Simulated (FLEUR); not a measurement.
## Energy of MgSi along an even scaling of the cell

System: MgSi (2 atoms in the cell).
Method: Kohn-Sham DFT of a periodic cell, LDA, all-electron, no spin polarisation (FLEUR MaX-R8.1 (later development tree)).

The 5 runs differ only in the geometry, by an even scaling of the cell at fixed fractional positions. The structure derives from a Materials Project entry.

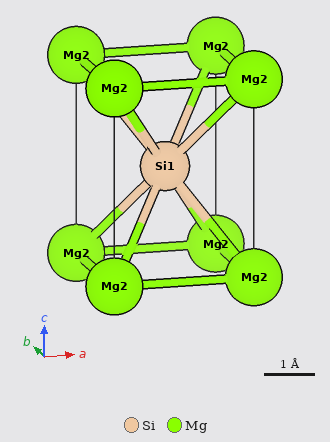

Figure 1. The structure of run 3 (ball-and-stick view of the cell of the calculation, seen slightly off an axis; atoms are numbered from 1 in the order of the input). An atom can appear more than once, as a periodic image.

**Input of run 3**
```
<?xml version="1.0" encoding="UTF-8" standalone="no"?>
<fleurInput fleurInputVersion="0.39">
   <comment>
      MgSi                                                                                                
   </comment>
   <calculationSetup>
      <cutoffs Kmax="4.1" Gmax="12.7" GmaxXC="12.7" numbands="0"/>
      <scfLoop itmax="60" minDistance="0.00001" maxIterBroyd="15" imix="Anderson" alpha="0.05" precondParam="0.0" spinf="2.0" sdNocoIR="T"/>
      <coreElectrons ctail="T" frcor="F" kcrel="0" coretail_lmax="0"/>
      <xcFunctional name="vwn" relativisticCorrections="F"/>
      <magnetism jspins="1"/>
      <soc l_soc="F" theta="0.0" phi="0.0" spav="F"/>
      <expertModes spex="0" secvar="F"/>
      <geometryOptimization l_f="F" forcealpha="1.0" forcemix="BFGS" epsdisp="0.00001" epsforce="0.00001"/>
      <ldaU l_linMix="F" mixParam="0.05" spinf="1.0"/>
   </calculationSetup>
   <cell>
      <bzIntegration valenceElectrons="22.0" mode="hist" fermiSmearingEnergy="0.00183747">
         <kPointListSelection listName="default-1"/>
         <!-- k-points included here -->
         <xi:include xmlns:xi="http://www.w3.org/2001/XInclude" href="kpts.xml"> </xi:include>
      </bzIntegration>
      <!-- symmetry operations included here -->
      <xi:include xmlns:xi="http://www.w3.org/2001/XInclude" href="sym.xml"> </xi:include>
      <bulkLattice scale="1.0000000000">
         <bravaisMatrix>
            <row-1>    5.4960681224298922     0.0000000000000000     0.0000000000000000</row-1>
            <row-2>    0.0000000000000000     5.4960681224298922     0.0000000000000000</row-2>
            <row-3>    0.0000000000000000     0.0000000000000000     7.7543532022890034</row-3>
         </bravaisMatrix>
      </bulkLattice>
   </cell>
   <atomSpecies>
      <species name="Silicon (Si)" element="Si" atomicNumber="14">
         <mtSphere radius="2.47" gridPoints="839" logIncrement="0.014"/>
         <atomicCutoffs lmax="10" lnonsphr="10"/>
         <electronConfig flipSpins="F">
            <coreConfig>(1s1/2)</coreConfig>
            <valenceConfig>(2s1/2) (2p1/2) (2p3/2) (3s1/2) (3p1/2) (3p3/2)</valenceConfig>
            <stateOccupation state="(3p1/2)" spinUp="0.333333" spinDown="0.333333"/>
            <stateOccupation state="(3p3/2)" spinUp="0.666667" spinDown="0.666667"/>
         </electronConfig>
         <energyParameters s="3" p="3" d="3" f="4"/>
         <lo type="SCLO" l="0" n="2" eDeriv="0"/>
         <lo type="SCLO" l="1" n="2" eDeriv="0"/>
         <lo type="SCLO" l="2" n="3" eDeriv="2"/>
         <lo type="SCLO" l="3" n="4" eDeriv="2"/>
      </species>
      <species name="Magnesium (Mg)" element="Mg" atomicNumber="12">
         <mtSphere radius="2.47" gridPoints="839" logIncrement="0.014"/>
         <atomicCutoffs lmax="10" lnonsphr="10"/>
         <electronConfig flipSpins="F">
            <coreConfig>(1s1/2)</coreConfig>
            <valenceConfig>(2s1/2) (2p1/2) (2p3/2) (3s1/2)</valenceConfig>
         </electronConfig>
         <energyParameters s="3" p="2" d="3" f="4"/>
         <lo type="SCLO" l="0" n="2" eDeriv="0"/>
         <lo type="HELO" l="1" n="3" eDeriv="0"/>
         <lo type="HELO" l="1" n="3" eDeriv="1"/>
         <lo type="SCLO" l="2" n="3" eDeriv="2"/>
         <lo type="SCLO" l="3" n="4" eDeriv="2"/>
      </species>
   </atomSpecies>
   <atomGroups>
      <atomGroup species="Silicon (Si)">
         <relPos label="                   1">1.000/2.000 1.000/2.000 1.000/2.000</relPos>
         <force calculate="T" relaxXYZ="TTT"/>
      </atomGroup>
      <atomGroup species="Magnesium (Mg)">
         <relPos label="                   2">.0000000000 .0000000000 .0000000000</relPos>
         <force calculate="T" relaxXYZ="TTT"/>
      </atomGroup>
   </atomGroups>
   <output dos="F" band="F" slice="F">
      <checks vchk="F" cdinf="F"/>
      <bandDOS minEnergy="-.5*Htr" maxEnergy="0.5*Htr" sigma="0.015" storeEVData="T"/>
      <vacuumDOS vacdos="F" integ="F" star="F" nstars="0" locx1="0.0" locy1="0.0" locx2="0.0" locy2="0.0" nstm="0" tworkf="0.0"/>
      <unfoldingBand unfoldBand="F" supercellX="1" supercellY="1" supercellZ="1"/>
      <plotting iplot="0" polar="F">
         <plot TwoD="T" vec1="  1.0  0.0  0.0" vec2="  0.0  1.0  0.0" vec3="  0.0  0.0  1.0" zero="  0.0  0.0  0.0" file="plot"/>
      </plotting>
      <chargeDensitySlicing numkpt="0" minEigenval="0.0" maxEigenval="0.0" nnne="0" pallst="F"/>
      <specialOutput eonly="F"/>
      <moessbauerParams electricFieldGradient="T" isomerShift="T" coreHyperfine="T" valenceHyperfine="T"/>
      <magneticCircularDichroism mcd="F" energyLo="-10.0" energyUp="0.0"/>
   </output>
  <!-- We include the file relax.xml here to enable relaxations (see documentation) -->
  <xi:include xmlns:xi="http://www.w3.org/2001/XInclude" href="relax.xml"> <xi:fallback/> </xi:include>
</fleurInput>
```

Command:
```bash
inpgen -f crystal.txt -profile fastHighL; fleur_MPI
```

Run 4 has the same physical settings and fractional positions; its lattice vectors (Å) are:
```
   2.946667    0.000000    0.000000
   0.000000    2.946667    0.000000
   0.000000    0.000000    4.157426
```

**Results, with one run withheld**

```tsv
run	volume per atom (Å³)	free energy per atom, from the lowest run given (meV)
1	16.314	0.00
2	16.661	0.12
3	17.355	8.97
4	18.049	?
5	18.396	39.68
```

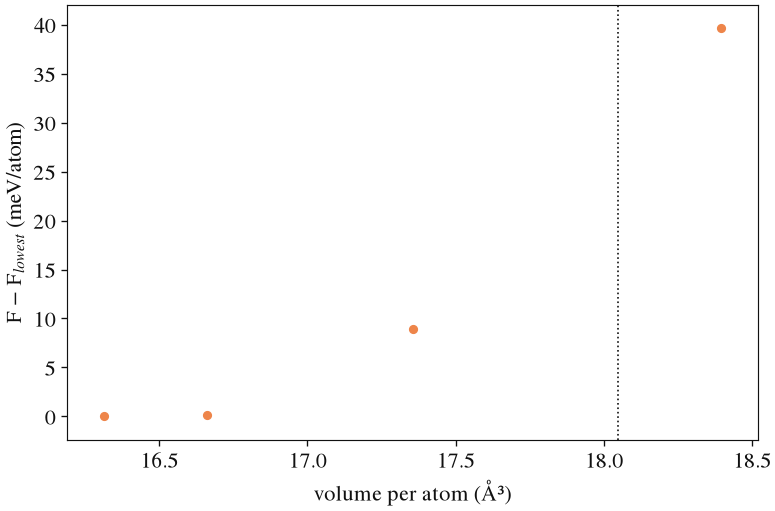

Figure 2. Free energy per atom of the runs given; the dotted line marks run 4.

Estimate the energy of run 4 from the others.

A quadratic polynomial in V^(−2/3) (the Birch–Murnaghan form), fitted to the 4 runs given, misses them by at most 0.01 meV per atom. With x = V^(−2/3) − 0.15036 Å⁻², it reads F = 5.2857 − 2733 x + 3.3245e+05 x² (meV per atom). At run 4 it gives 27.43 meV per atom, and the run itself gives 27.45. The fit has its minimum at 16.471 Å³ per atom, where V d²F/dV² gives 68.6 GPa. Cell shape and fractional positions are held, so this is the stiffness under even scaling; the relaxed bulk modulus wasn't computed.

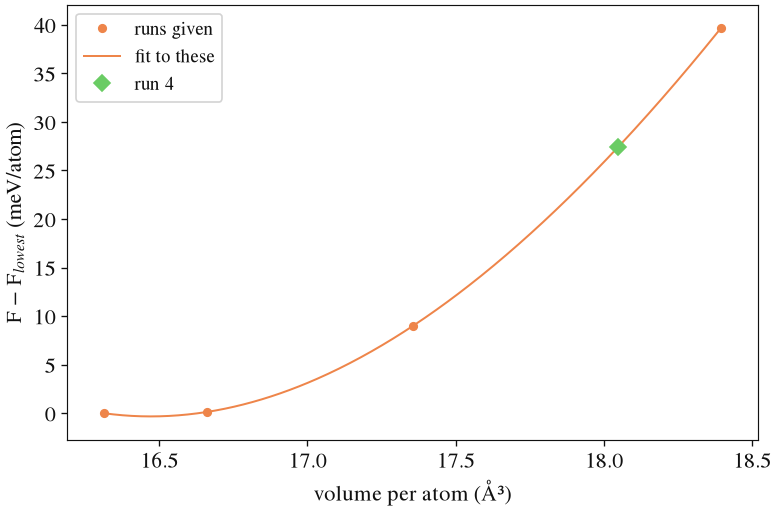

Figure 3. The fit and the withheld run.

**Output (run 4)**
```
Welcome to FLEUR        (www.flapw.de)
      MaX-Release 8.1          (www.max-centre.eu)

 ========== k-point set info ==========
 Selected k-point list: default-1
 k-point list type: mesh
 9 x 9 x 7
 Number of k points: 60

 ------------Calculation Setup---------------------------
 Number of MPI-tasks      :            1
 Number of PE/node        :            1
 Number of OMP-threads    :            1
 Most efficient MPI parallelization for:
           1           2           3           4           5           6          10          12          15          20          30          60
 Additional eigenvalue parallelization possible
 Number of basis functions:          360
 Approximate size of matrices (H+S) per k-point:         0.002 GB
 --------------------------------------------------------

 Iteration:     1   Distance:       4.27592890 me/bohr^3

 Iteration:     2   Distance:       3.95876912 me/bohr^3

 Iteration:     3   Distance:       2.03124994 me/bohr^3

 Iteration:     4   Distance:       2.44781715 me/bohr^3

 Iteration:     5   Distance:       0.40027134 me/bohr^3

 Iteration:     6   Distance:       0.15743179 me/bohr^3

 Iteration:     7   Distance:       0.11291988 me/bohr^3

 Iteration:     8   Distance:       0.07593803 me/bohr^3

 Iteration:     9   Distance:       0.01935951 me/bohr^3

 Iteration:    10   Distance:       0.00132757 me/bohr^3

 Iteration:    11   Distance:       0.00187808 me/bohr^3

 Iteration:    12   Distance:       0.00022089 me/bohr^3

 Iteration:    13   Distance:       0.00003603 me/bohr^3

 Iteration:    14   Distance:       0.00001124 me/bohr^3

 Iteration:    15   Distance:       0.00000048 me/bohr^3

 ********************************************************************
 Run finished successfully
 Stop message:
   all done
 ********************************************************************
```

Time and hardware: 5 timed runs behind this (LDA equation of state; inputs of 2 atoms) took 44 to 47 s of wall time each (median 45 s), on one thread of Intel Xeon at 2.7 GHz. The hosts were shared with other jobs.
